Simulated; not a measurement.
# SnO: absorption of a single sheet

A sheet of SnO, with a period of 5.015 Å along x and 3.367 Å along y. Its cell was built from a single layer of SnS, with all S replaced by O. The response was computed with PBE, for independent particles, on a mesh of 10 × 14 × 1 k-points, with Gaussian lines of 0.08 eV full width, widened afterwards by a Gaussian of 0.20 eV. The curve is for a free sheet in a vacuum, with light falling on it at a right angle.

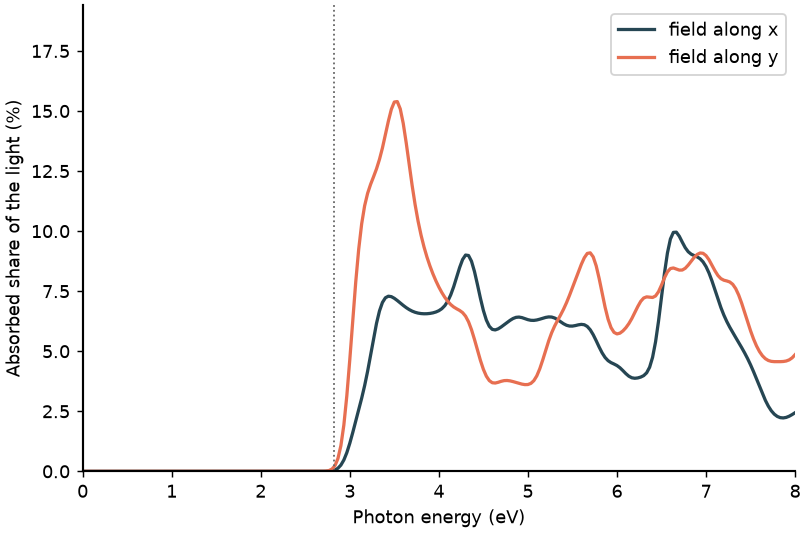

The dotted line marks the smallest vertical gap on the mesh, 2.82 eV. In the range drawn, with the field along x, absorption is strongest at 6.7 eV, where the sheet takes up 10.0 % of the light. With the field along y, absorption is strongest at 3.5 eV, where the sheet takes up 15.4 % of the light.

The attraction between electron and hole, which binds excitons especially strongly in sheets, is left out. Local fields are left out too. PBE as a rule gives too small a gap, which the missing attraction, strong in sheets, offsets in part. Spin–orbit coupling, sizeable for Sn, isn't included. Whether the sheet is stable in this form isn't tested.

The run (SCF and optical response, PBE, SnO, 4 atoms, k-mesh 6×8×1, cutoff 420 eV, dense mesh 10×14×1) took 74 s on 4 threads of Arm Neoverse V1, shared host.
